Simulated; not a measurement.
# Al in [Ne] 3s2 3p1: an all-electron calculation

Aim: the levels, the sizes of the orbitals and the parts of the energy of neutral aluminium.

The numbers are computed with a radial shooting solver on a logarithmic mesh, Libxc functionals (scalar-relativistic Kohn-Sham, BLYP, spin-polarised, spherical densities, finite nucleus; open shells are filled with parallel spins first), except any that are marked as measured or tabulated.

## (1) The system

- element: aluminium (Z = 13)
- charge: 0
- electrons: 13
- configuration: [Ne] 3s2 3p1
- nuclear rms radius: 3.061 fm

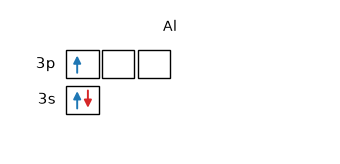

Outer shells as boxes.

## (2) Self-consistent calculation

Input:

```text
Z 13
configuration [Ne] 3s2 3p1 4s0 3d0 4p0 4f0
relativity scalar-relativistic
functional b88,lyp
spin polarised
nucleus finite rms 3.061 fm
c 137.035999084
```

What does the calculation give?

As calculated:

```
                        quantity                   value
                    total energy      -242.84051 hartree
exchange-correlation share of it                  7.66 %
                            −T/E                  1.0019
          highest occupied level        3p up, -2.767 eV
    most extended occupied level  3p up, <r> = 3.43 bohr
 radius at density 0.001 e/bohr³               4.55 bohr
    maxima of the radial density                       3
         ionisation energy, NIST         5.986 (exp.) eV
```

The radial density shows 3 maxima for 3 occupied principal shells. Minus the highest eigenvalue, 2.767 eV, is 46 % of the tabulated ionisation energy (5.986 eV); the potential of a semilocal functional falls off too fast, so its top eigenvalue is too shallow. Open shells are spherical and high-spin; term and fine-structure splittings are not resolved.

**Sources of the measured values.**

NIST reports: ionisation energy of Al 5.98577 eV.

Time and hardware: the run behind this took 0.19 s (wall time) on one thread (processor not recorded).
